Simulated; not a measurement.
# Magnetic order in a calculation of Mn₃AlC

Mn₃AlC in the cubic space group Pm3̄m. Collinear spins, PBEsol. Red arrows stand for moments up, blue ones for moments down; the arrows' direction in space is only a way to draw them. Other atoms are drawn small. Thin lines mark a cell that repeats in the calculation.

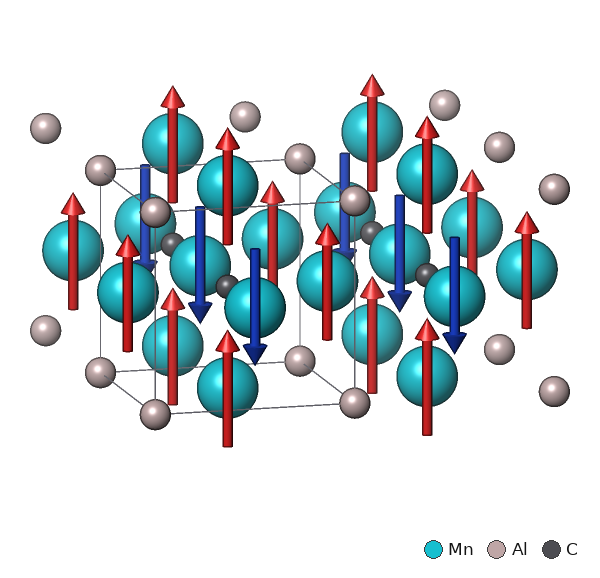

The Mn atoms carry 1.36 to 2.15 μB each, as the program attributes them to the atoms. The moments don't cancel: 0.56 μB remain in this cell. One run doesn't tell whether another order has a lower energy.

The run (SCF, PBEsol, spin-polarised, Mn3AlC, 5 atoms, k-mesh 10×10×10, cutoff 420 eV) took 7.6 s on 4 threads of Intel Xeon Platinum 8559C (Emerald Rapids), shared host.
